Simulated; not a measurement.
# What TaN (Fm-3m) distorts into

Wanted: the energy along a soft mode of TaN (Fm-3m) and the structure at the end.

Main program and level: unnamed code; DFT PBEsol, scalar-relativistic, plane waves, PAW; PAW set soft_1.

## (1) Starting point

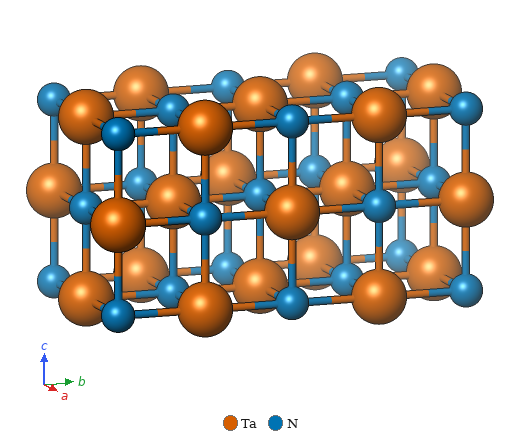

The starting structure, seen slightly off an axis (tantalum orange, nitrogen blue). 1×2×1 cells are drawn. This picture shows the conventional cell, with its axes. Some periodic images of atoms are drawn too.

## (2) The dispersion

The cell comes from relaxations at this level that are not shown. Stability and thermal properties need the whole zone. Linear response on a 4×4×4 q mesh gives force constants as far as a supercell of that size would.

input.yaml reads:

```yaml
crystal:
  lattice:
    - [0.0, 2.1873937018, 2.1873937018]
    - [2.1873937018, 0.0, 2.1873937018]
    - [2.1873937018, 2.1873937018, 0.0]
  atoms:
    - { symbol: Ta, position: [0.5, 0.5, 0.5] }
    - { symbol: "N", position: [0.0, 0.0, 0.0] }
kpoints:
  mp_grid: { grid: [16, 16, 16] }
hamiltonian:
  xc: pbesol
  pseudopotentials: { kind: paw, paw: { folder: soft_1 }, xc_functional: pbe }
scf:
  occupations: { method: methfessel_paxton, width: 0.2 }
output:
  eigenvalues: true
phonons:
  method: dfpt
  qmesh: [4, 4, 4]
  temperatures: { t_max: 1000, t_step: 50 }
  qpath:
    path:
      - [[0.0, 0.0, 0.0], [0.5, 0.0, 0.5], [0.625, 0.25, 0.625]]
      - [[0.375, 0.375, 0.75], [0.0, 0.0, 0.0], [0.5, 0.5, 0.5], [0.5, 0.25, 0.75], [0.5, 0.0, 0.5]]
    npoints: 10
```

Launch:

```
$ dft run input.yaml --threads 4 --pin off --max-ram 10240MiB --backend cpu --events-out ev --progress --plain --runs-dir out
```

Numbers of over 12 decimals in the logs are rounded to 6 here.

Output:

```text
Engine: dft, aarch64-unknown-linux-gnu
Pseudopotentials: kind: paw
Pseudopotential: Ta, paw, valence charge 13, recommended cutoff 420 eV (normal), soft_1/Ta.paw
Pseudopotential: N, paw, valence charge 5, recommended cutoff 420 eV (normal), soft_1/N.paw
Functional definition: PBEsol
  exchange = pbesol_x
  correlation = pbesol_c
Crystal: 2 atoms, lattice volume = 20.932 Å³
Basis set: ecut = 420 eV, 411 PW (Γ), exchange–correlation on 48×48×48 points (8 copies of the dense FFT grid, shifted against one another)
Bands: 13, of which v1, the nominal top of the filled ones, is band 9 counted from 1 (8 counted from 0)
Symmetry: 48 space group operations
k-points: 145 of 4096
Non-local potential: Ta, projectors of the file, l = 0: 3, l = 1: 2, l = 2: 2, l = 3: 1
Non-local potential: N, projectors of the file, l = 0: 2, l = 1: 2, l = 2: 1
PAW form: soft (Blöchl's): semilocal exchange-correlation on the pseudo side does not see the compensation charge
PAW frozen core: Ta, regenerated for the run's functional, and the local potential with it (the file was generated under x = pbe(κ = 0.804, μ = 0.219515), c = pbe(β = 0.066725))
PAW frozen core: N, regenerated for the run's functional, and the local potential with it (the file was generated under x = pbe(κ = 0.804, μ = 0.219515), c = pbe(β = 0.066725))
PAW one-centre angular grid: Ta, 590 points (default); XC on 64 Gauss nodes
PAW one-centre angular grid: N, 110 points (default); XC on 64 Gauss nodes
Initial density: superposition of atomic densities (chi_scale 0.1, normalization cell, long waves kept (reshape's long-wave potential 0.00 eV rms))
Initial wavefunctions: pseudopotential atomic-orbital guess
Functional: x = pbesol(κ = 0.804, μ = 0.123457), c = pbesol(β = 0.046)
SCF iter   1: F=—  HF=-10188.068933 eV  |F-HF|=—  |Δ(HF+E_count)|=         —  Δρ=4.82e-2  dr2=4.76e-1  ethr=3.10e-3  ⟨swp⟩=5.0  Hψ=20019  notcnv=0
automatic band count: the SCF goes on with 17 bands, as 13 were too few: the levels above may hold too much charge
preconditioner: auto → none  [metal: Δε(μ)=0.013 eV  Ē_g=15.992 eV  σ=0.200 eV  W_gap=0.05  n_scr=8 (ndim 8)  ℏωp=25.7 eV  f_vac=0.000  D(μ)=0.97/eV (n_scr^D=14)  sad-step TF]
SCF iter   2: F=—  HF=-10188.042429 eV  |F-HF|=—  |Δ(HF+E_count)|=   2.65e-2  S|Δr|=    0.00e0  Δρ=3.44e-2  dr2=2.79e-1  ethr=2.65e-3  ⟨swp⟩=1.0  Hψ=3625  notcnv=0
SCF iter   3: F=—  HF=-10187.979832 eV  |F-HF|=—  |Δ(HF+E_count)|=   6.26e-2  S|Δr|=    0.00e0  Δρ=3.07e-3  dr2=4.34e-4  ethr=1.55e-3  ⟨swp⟩=2.4  Hψ=3253  notcnv=0
SCF iter   4: F=—  HF=-10187.980136 eV  |F-HF|=—  |Δ(HF+E_count)|=   3.04e-4  S|Δr|=    0.00e0  Δρ=5.94e-4  dr2=8.78e-5  ethr=2.41e-6  ⟨swp⟩=2.6  Hψ=4371  notcnv=0  defer=160
SCF iter   5: F=—  HF=-10187.980119 eV  |F-HF|=—  |Δ(HF+E_count)|=   1.63e-5  S|Δr|=    0.00e0  Δρ=4.40e-5  dr2=2.69e-7  ethr=4.88e-7  ⟨swp⟩=2.1  Hψ=2644  notcnv=0  defer=160
SCF iter   6: F=—  HF=-10187.980118 eV  |F-HF|=—  |Δ(HF+E_count)|=   1.25e-6  S|Δr|=    0.00e0  Δρ=4.98e-6  dr2=3.74e-9  ethr=1.50e-9  ⟨swp⟩=2.4  Hψ=3169  notcnv=0  defer=190
SCF iter   7: F=—  HF=-10187.980118 eV  |F-HF|=—  |Δ(HF+E_count)|=   1.16e-9  S|Δr|=    0.00e0  Δρ=1.09e-6  dr2=1.54e-10  ethr=2.08e-11  ⟨swp⟩=2.0  Hψ=3427  notcnv=0  defer=190
SCF iter   8: F=-10187.980118 eV  HF=-10187.980118 eV  |F-HF|=0.00e0  |Δ(HF+E_count)|=  4.91e-11  S|Δr|=    0.00e0  Δρ=7.21e-8  dr2=4.59e-13  ethr=1.00e-12  ⟨swp⟩=9.3  Hψ=11081  notcnv=0
SCF 1 converged in 8 iterations: F = -10187.980118 eV  dr2 = 4.59e-13
  greatest PAW one-centre occupation: 0.999 electrons in one spin orbital (limit 2), on the Ta atom at site 0 (counted from 0), in its partial waves of l = 0
Initial density: read from a saved state, or passed on in memory by an earlier SCF of this step, an earlier step, the calling program or the single point that the run made first
iter 1 solved again at ethr=3.52e-8 eV; its pass at ethr=3.10e-3 eV (dr2=6.34e-6 eV) is discarded
SCF iter   1: F=—  HF=-10187.980118 eV  |F-HF|=—  |Δ(HF+E_count)|=         —  Δρ=5.48e-7  dr2=5.36e-11  ethr=3.52e-8  ⟨swp⟩=2.9  Hψ=14386  notcnv=0
eigensolver tolerance schedule: the retry pair's looser diagonalisation over-reported the residual by 118279.77 of it (diagonalisation noise at an unbounded share of the residual, at the tolerance the schedule requests for it); recorded, not acted on — ethr = c·dr2/N_el stays at c = 1.0e-1
preconditioner: auto → none  [metal: Δε(μ)=0.015 eV  Ē_g=11.225 eV  σ=0.200 eV  W_gap=0.06  n_scr=8 (ndim 8)  ℏωp=25.7 eV  f_vac=0.000  D(μ)=1.04/eV (n_scr^D=14)]
SCF iter   2: F=—  HF=-10187.980118 eV  |F-HF|=—  |Δ(HF+E_count)|=   7.16e-8  S|Δr|=    0.00e0  Δρ=3.79e-7  dr2=2.66e-11  ethr=1.00e-12  ⟨swp⟩=3.1  Hψ=4195  notcnv=0
SCF iter   3: F=-10187.980118 eV  HF=-10187.980118 eV  |F-HF|=5.46e-12  |Δ(HF+E_count)|=  3.64e-12  S|Δr|=    0.00e0  Δρ=2.08e-7  dr2=7.81e-12  ethr=1.00e-12  ⟨swp⟩=1.2  Hψ=4377  notcnv=0
SCF 2 converged in 3 iterations: F = -10187.980118 eV  dr2 = 7.81e-12
phonons: the bands overlap, so this run is a metal and interpolates without the dipole-dipole term. If the crystal is really an insulator or semiconductor, its LO-TO splitting is missing
NSCF: frozen V_eff on 145 k-points
NSCF: frozen V_eff on 349 k-points
DFPT response loops at q = (0, 0, 0) (fractional): preconditioner auto → Kerker (q_TF=auto, 2.661 Å⁻¹) (partly filled bands, converged f_vac=0.000); β = 1.00, the filter's whole step (`scf.mixing.beta` (0.50) is not read by the response loops under this deck's `scf.mixing.preconditioner`; to damp them name `kerker` or `kerker_dos`, under which they read `scf.mixing.beta`, and type it under 1.00, their step now; both keys bind the ground state too); Broyden in place of MSR1
NSCF: frozen V_eff on 4352 k-points
DFPT response loops at q = (0, 0, 0.25) (fractional): mixed as the last ones told, above
NSCF: frozen V_eff on 2196 k-points
DFPT response loops at q = (0, 0, -0.5) (fractional): mixed as the last ones told, above
NSCF: frozen V_eff on 2320 k-points
DFPT response loops at q = (0, 0.25, 0.25) (fractional): mixed as the last ones told, above
NSCF: frozen V_eff on 8192 k-points
DFPT response loops at q = (0, 0.25, -0.5) (fractional): mixed as the last ones told, above
NSCF: frozen V_eff on 4352 k-points
DFPT response loops at q = (0, 0.25, -0.25) (fractional): mixed as the last ones told, above
NSCF: frozen V_eff on 1242 k-points
DFPT response loops at q = (0, -0.5, -0.5) (fractional): mixed as the last ones told, above
NSCF: frozen V_eff on 2320 k-points
DFPT response loops at q = (0.25, -0.5, -0.25) (fractional): mixed as the last ones told, above
SCF converged after 8 iterations
Stability not checked: this state was not tested for a lower state beside it, because cold or Methfessel-Paxton smearing, or corrected tetrahedra, fill the levels in a way that the test cannot read (fill_not_monotonic; see scf.lower_state_search)
Free energy (F): -10187.980118 eV
Harris-Foulkes:  -10187.980118 eV  (|F-HF|=0.00e0)
Internal energy: -10187.977690 eV  (E = F + TS)
E sigma→0 (E₀):  -10187.979511 eV
Entropy (-TS):   -0.002428 eV (-1.214 meV/atom)
Fermi energy:    21.773465 eV
--- Per-component energies (eV) ---
  E_band       = -42.613783
  E_kinetic    = 525.703424
  E_local      = -559.865010  (includes V_loc(G=0)·N_el)
  E_nonlocal   = 26.490761
  E_hartree    = 200.548223
  E_xc         = -379.387827
  E_vxc        = -310.725986  (∫ρ·V_xc dr)
  E_paw        = -8304.726346  (= ΣΔE_a)
  E_vpaw       = -125.314294  (= ΣTr[D̂ρ^β])
  E_aug_tail   = 0.000890  (compensation charges beyond the density's cutoff)
  E_ewald      = -1696.983616
  E_core_change = 0.241812  (= ΣΔE_core)
  E_smearing   = -0.002428  (= −TS)
  E_closure    = -0.000000  (closes the sum)
  Σ components = -10187.980118   (vs F -10187.980118, Δ=0.00e0)
--- Band table (eV; the first three rows and the last of 145) ---
  k-point 0: bands = [... 5 lower, 17.9269, 17.9269, 17.9269, 19.6247, 19.6247, 19.6247, 21.8336, 21.8336, ... 4 higher]
  k-point 1: bands = [... 5 lower, 17.4077, 17.5761, 17.5761, 19.7866, 19.7866, 19.8586, 22.2366, 22.2366, ... 4 higher]
  k-point 2: bands = [... 5 lower, 16.3582, 16.8533, 16.8533, 20.1624, 20.1624, 20.2032, 23.2144, 23.2144, ... 4 higher]
  k-point 144: bands = [... 5 lower, 14.2220, 14.9459, 14.9459, 21.5923, 21.5923, 25.4771, 26.0131, 26.4135, ... 4 higher]
--- Phonons (Γ-DFPT): 2 representative perturbations + reference (Σ response iterations 6) ---
  ASR residual: 3.653e-5 → 0.000e0 eV/Å²; symmetrization residual: 7.162e-7 eV/Å²
  ASR residual per site (eV/Å²): 3.65e-5 1.27e-5
  Γ frequencies (cm⁻¹): 0.00 0.00 0.00 407.61 407.61 407.61
--- Phonons (arbitrary-q DFPT): 8 irreducible q on the 4×4×4 mesh ---
  q = [0.0000, 0.0000, 0.0000] (star 1, of the zone-centre solve; hermiticity 1.80e-7, symmetrization 5.30e-14): -0.00 0.00 0.00 407.61 407.61 407.61
  q = [0.0000, 0.0000, 0.2500] (star 8, 2 solved perturbations on 2176 of 4096 k-point pairs; hermiticity 2.24e-8, symmetrization 4.71e-14): 93.19 93.19 139.49 526.15 532.98 532.98
  q = [0.0000, 0.0000, -0.5000] (star 4, 2 solved perturbations on 1098 of 4096 k-point pairs; hermiticity 1.42e-14, symmetrization 1.99e-14): 97.03 97.03 111.81 510.92 586.04 586.04
  q = [0.0000, 0.2500, 0.2500] (star 6, 4 solved perturbations in 3616 linear systems a pass and spin channel, the states on 1160 of 4096 k-point pairs; hermiticity 1.07e-7, symmetrization 4.32e-14): 64.09 64.09 141.52 432.90 432.90 617.02
  q = [0.0000, 0.2500, -0.5000] (star 24, 4 solved perturbations in 12544 linear systems a pass and spin channel, the states on 4096 of 4096 k-point pairs; hermiticity 1.07e-7, symmetrization 6.33e-14): -68.89 -46.05 48.14 497.81 528.07 541.21
  q = [0.0000, 0.2500, -0.2500] (star 12, 4 solved perturbations in 6672 linear systems a pass and spin channel, the states on 2176 of 4096 k-point pairs; hermiticity 7.18e-8, symmetrization 2.26e-14): -25.16 114.81 123.81 425.18 565.29 607.86
  q = [0.0000, -0.5000, -0.5000] (star 3, 4 solved perturbations in 1940 linear systems a pass and spin channel, the states on 621 of 4096 k-point pairs; hermiticity 1.38e-7, symmetrization 4.71e-14): -261.96 -77.27 -77.27 441.87 460.67 460.67
  q = [0.2500, -0.5000, -0.2500] (star 6, 4 solved perturbations in 3498 linear systems a pass and spin channel, the states on 1160 of 4096 k-point pairs; hermiticity 5.67e-8, symmetrization 1.15e-13): -179.33 -179.33 126.46 429.89 429.89 613.40
  sum rule: each row above includes the acoustic sum rule's correction from the zone centre's row sums; it moved no ω² by more than (0.50 cm⁻¹)²
  mesh force constants: q→R imaginary residual 9.43e-18; ASR residual 3.653e-5 → 0.000e0 eV/Å²; symmetrization residual 7.105e-15 eV/Å²
  interpolated dispersion: 62 rows × 6 modes
  density of states and harmonic sums: on the 24×24×24 q-mesh, interpolated from the force constants of a 4×4×4 supercell (no non-analytic term)
  largest difference from the sums on the solved wave vectors: F 6.87e-2 eV, S 9.66e-5 and C_V 2.79e-5 eV/K
  zero-point energy: 0.107403 eV/cell   skipped modes (ω ≤ 0): 403, of them read as no rigid motion or as one in doubt: 400 (9.889e-1 modes/cell left out, lowest -261.96 cm⁻¹)   left out of the sums: 1.65e-1 of the cell's modes: C_V's classical limit lies that fraction below 3 k_B per atom; for a crystal, a wire or a layer, F and S can be off by more, and a phonons.interpolated_qmesh denser along its periods is the remedy for the sampling
```

The job ended after 4.2 min (4 threads of Arm Neoverse V1, shared host; peak memory 3.2 GiB).

In the SCF lines HF is the Harris–Foulkes energy and dr2 the Hartree energy of the density residual, in eV; the loop may stop once dr2 is under the threshold and the program's other checks hold. Hψ counts applications of the Hamiltonian.

This step gave:

```yaml
volume_per_atom: 10.47 Å³
gap_on_the_k_mesh: 0 eV
sum_rule_residual_before_enforcement: 3.65e-5 eV/Å²
lowest_frequency_on_the_path: -262.0 cm⁻¹
point_group: m-3m
highest_frequency_on_the_path_or_at_a_solved_wavevector: 617.0 cm⁻¹
highest_optical_mode_at_the_zone_centre_no_lo_to_term: 407.6 cm⁻¹
lowest_optical_zone_centre_mode: 407.6 cm⁻¹
lowest_mode_on_the_q_mesh_acoustic_modes_at_gamma_apart: -262.0 cm⁻¹
```

Frequencies (cm⁻¹) solved at each irreducible wavevector; negative means imaginary. Frequencies by wavevector, by row:

| q in reciprocal lattice units | star | mode 1 | mode 2 | mode 3 | mode 4 | mode 5 | mode 6 |
| --- | --- | --- | --- | --- | --- | --- | --- |
| 0 0 0 | 1 | 0 | 0 | 0 | 407.6 | 407.6 | 407.6 |
| 0 0 0.25 | 8 | 93.2 | 93.2 | 139.5 | 526.1 | 533 | 533 |
| 0 0 -0.5 | 4 | 97 | 97 | 111.8 | 510.9 | 586 | 586 |
| 0 0.25 0.25 | 6 | 64.1 | 64.1 | 141.5 | 432.9 | 432.9 | 617 |
| 0 0.25 -0.5 | 24 | -68.9 | -46 | 48.1 | 497.8 | 528.1 | 541.2 |
| 0 0.25 -0.25 | 12 | -25.2 | 114.8 | 123.8 | 425.2 | 565.3 | 607.9 |
| 0 -0.5 -0.5 | 3 | -262 | -77.3 | -77.3 | 441.9 | 460.7 | 460.7 |
| 0.25 -0.5 -0.25 | 6 | -179.3 | -179.3 | 126.5 | 429.9 | 429.9 | 613.4 |

Interpolated from a 4×4×4 q mesh. Phonon branches along the path, in cm⁻¹:

| point | branch 1 | branch 2 | branch 3 | branch 4 | branch 5 | branch 6 |
| --- | --- | --- | --- | --- | --- | --- |
| Γ | 0 | 0 | 0 | 408 | 408 | 408 |
| X | -262 | -77 | -77 | 442 | 461 | 461 |
| U | -177 | -65 | -61 | 435 | 527 | 535 |
| jump to K | -177 | -65 | -61 | 435 | 527 | 535 |
| Γ | 0 | 0 | 0 | 408 | 408 | 408 |
| L | 97 | 97 | 112 | 511 | 586 | 586 |
| W | -179 | -179 | 126 | 430 | 430 | 613 |
| X | -262 | -77 | -77 | 442 | 461 | 461 |

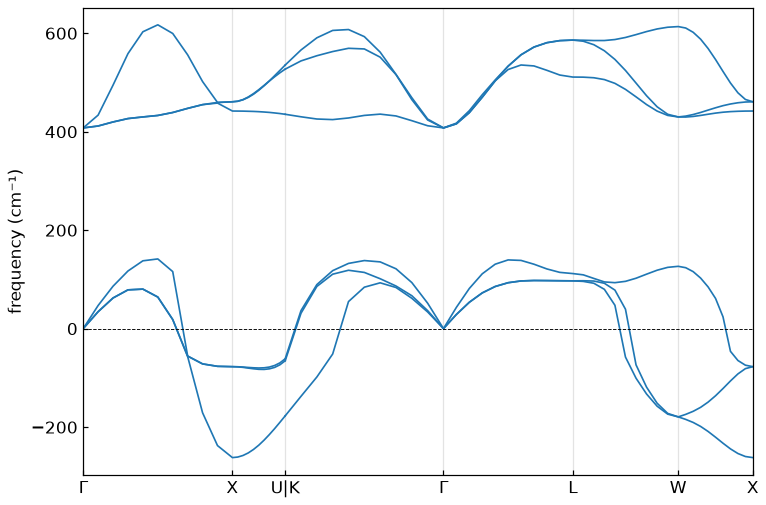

Phonon branches along the path.

Symmetry leaves 8 wavevectors to solve. The lowest mode among them, the acoustic zeros apart, lies at q = (0, -0.5, -0.5) and is imaginary, 262.0i cm⁻¹, so the energy falls along it.

## (3) The mode frozen in, largest atomic shift 0 Å

The mode followed lies at q = (0.25, -0.5, -0.25) with frequency 179.3i cm⁻¹ and is 2-fold degenerate, one of the unstable modes though not the softest. At small amplitude the distorted cell has space group no. 72 by a symmetry search on the positions. The undistorted cell that holds it gives the zero of energy on the same k mesh.

System of this step: TaN. Symmetry: Fm-3m, No. 225, cubic system. The conventional cell has a = 4.375 Å, b = 4.375 Å, c = 4.375 Å, α = 90.00°, β = 90.00°, γ = 90.00°. Nearest to Ta lie 6 N at 2.19 Å. Nearest to N lie 6 Ta at 2.19 Å. Farther neighbours and most contacts between anions are not listed.

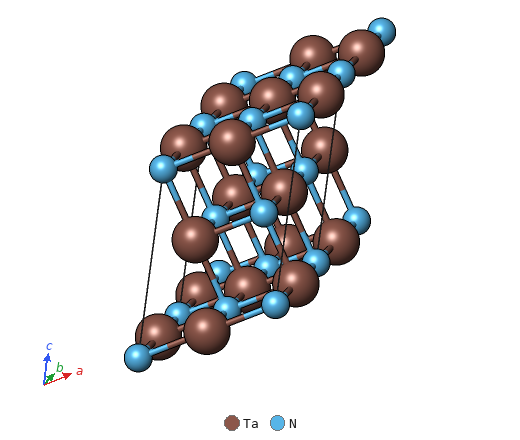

The cell of this step (tantalum brown, nitrogen blue). 1×2×1 cells are drawn. Some periodic images of atoms are drawn too.

input.yaml, the sections that differ from step 2:

```yaml
crystal:
  lattice:
    - [0.0, 0.0, -4.3747874036]
    - [4.3747874036, 0.0, 0.0]
    - [2.1873937018, -4.3747874036, -2.1873937018]
  atoms:
    - { symbol: Ta, position: [0.5, 0.0, 0.0] }
    - { symbol: Ta, position: [0.0, 0.5, 0.0] }
    - { symbol: Ta, position: [0.25, 0.25, 0.5] }
    - { symbol: Ta, position: [0.75, 0.75, 0.5] }
    - { symbol: "N", position: [0.75, 0.25, 0.5] }
    - { symbol: "N", position: [0.25, 0.75, 0.5] }
    - { symbol: "N", position: [0.5, 0.5, 0.0] }
    - { symbol: "N", position: [0.0, 0.0, 0.0] }
kpoints:
  mp_grid: { grid: [10, 10, 10] }
output:
  forces: true
  stress: true
  eigenvalues: true
# hamiltonian, scf: as in step 2
# phonons: removed
```

Output:

```text
[...]
Crystal: 8 atoms, lattice volume = 83.728 Å³
Basis set: ecut = 420 eV, 1647 PW (Γ), exchange–correlation on 60×60×72 points (8 copies of the dense FFT grid, shifted against one another)
Bands: 44, of which v1, the nominal top of the filled ones, is band 36 counted from 1 (35 counted from 0)
Symmetry: 64 space group operations
[...]
k-points: 102 of 1000
[...]
k-point 0: bands = [... 32 lower, 17.9294, 19.6234, 19.6234, 19.6241, 21.5924, 21.5924, 21.5924, 21.5924, ... 4 higher]
  k-point 1: bands = [... 32 lower, 17.7383, 19.4939, 19.9466, 19.9466, 20.4471, 20.4471, 21.8755, 22.3542, ... 4 higher]
  k-point 2: bands = [... 32 lower, 17.3975, 19.1409, 19.3589, 19.3589, 20.6740, 20.6740, 22.0019, 22.9567, ... 4 higher]
  k-point 101: bands = [... 32 lower, 22.3241, 22.3241, 22.6978, 22.6978, 22.7233, 22.7233, 23.1710, 23.1710, ... 4 higher]
[key lines of the parts left out:]
SCF converged after 8 iterations
Free energy (F): -40751.922283 eV
Fermi energy:    21.779661 eV
P = ⅓ Tr σ = -0.0279 GPa (-0.279 kbar)
```

Elapsed: 6.2 s, on 4 threads; peak memory 0.56 GiB; 24 s of CPU time.

This step gave:

```
pressure                         : -0.02790 GPa
energy from the undistorted cell : 0 meV/atom
```

The run ends at a pressure of -0.03 GPa.

## (4) The mode frozen in, largest atomic shift 0.14 Å

The atoms are moved along the unstable eigenvector, the largest shift by 0.14 Å, with the cell fixed.

input.yaml, the sections that differ from step 3:

```yaml
crystal:
  lattice:
    - [0.0, 0.0, -4.3747874036]
    - [4.3747874036, 0.0, 0.0]
    - [2.1873937018, -4.3747874036, -2.1873937018]
  atoms:
    - { symbol: Ta, position: [0.4818134162, 0.0, 0.0] }
    - { symbol: Ta, position: [0.0181865838, 0.5, 0.0] }
    - { symbol: Ta, position: [0.2318134162, 0.25, 0.5] }
    - { symbol: Ta, position: [0.7681865838, 0.75, 0.5] }
    - { symbol: "N", position: [0.7179984449, 0.25, 0.5] }
    - { symbol: "N", position: [0.2820015551, 0.75, 0.5] }
    - { symbol: "N", position: [0.5320015551, 0.5, 0.0] }
    - { symbol: "N", position: [-0.0320015551, 0.0, 0.0] }
# kpoints, hamiltonian, scf, output: as in step 3
```

Output:

```text
[...]
Crystal: 8 atoms, lattice volume = 83.728 Å³
Basis set: ecut = 420 eV, 1647 PW (Γ), exchange–correlation on 60×60×72 points (8 copies of the dense FFT grid, shifted against one another)
Bands: 44, of which v1, the nominal top of the filled ones, is band 36 counted from 1 (35 counted from 0)
Symmetry: 8 space group operations
[...]
k-points: 171 of 1000
[...]
k-point 0: bands = [... 32 lower, 18.0015, 19.5330, 19.5366, 19.6705, 20.9507, 21.3381, 21.6584, 21.7929, ... 4 higher]
  k-point 1: bands = [... 32 lower, 17.8024, 19.3826, 19.8662, 19.9925, 20.1671, 20.6836, 21.9048, 22.2348, ... 4 higher]
  k-point 2: bands = [... 32 lower, 17.4600, 18.9322, 19.1949, 19.8061, 20.5976, 20.7149, 22.2420, 22.7730, ... 4 higher]
  k-point 170: bands = [... 32 lower, 21.7686, 21.7686, 22.5568, 22.5568, 22.9782, 22.9783, 23.3513, 23.3513, ... 4 higher]
[key lines of the parts left out:]
SCF converged after 8 iterations
Free energy (F): -40752.059509 eV
Fermi energy:    21.570226 eV
P = ⅓ Tr σ = 0.1826 GPa (1.826 kbar)
```

Elapsed: 9.8 s, on 4 threads; peak memory 0.7 GiB; 38 s of CPU time.

This step gave:

```yaml
pressure: 0.1826 GPa
energy_from_the_undistorted_cell: -17.39 meV/atom
```

The energy, extrapolated to zero smearing, is -17.39 meV/atom against the undistorted cell.

The run ends at a pressure of 0.18 GPa, with forces up to 0.82 eV/Å.

[end of part 1 of 3]

[Logs are printed without paths, hosts, clocks, repeated set-up lines and the standing remarks that a program may print on its own settings, such as how far it seeks lower states.]

[Hosts, paths, dates, database ids (printed as entryN), source tags and the programs' standing remarks are cut or masked in the printed files.]
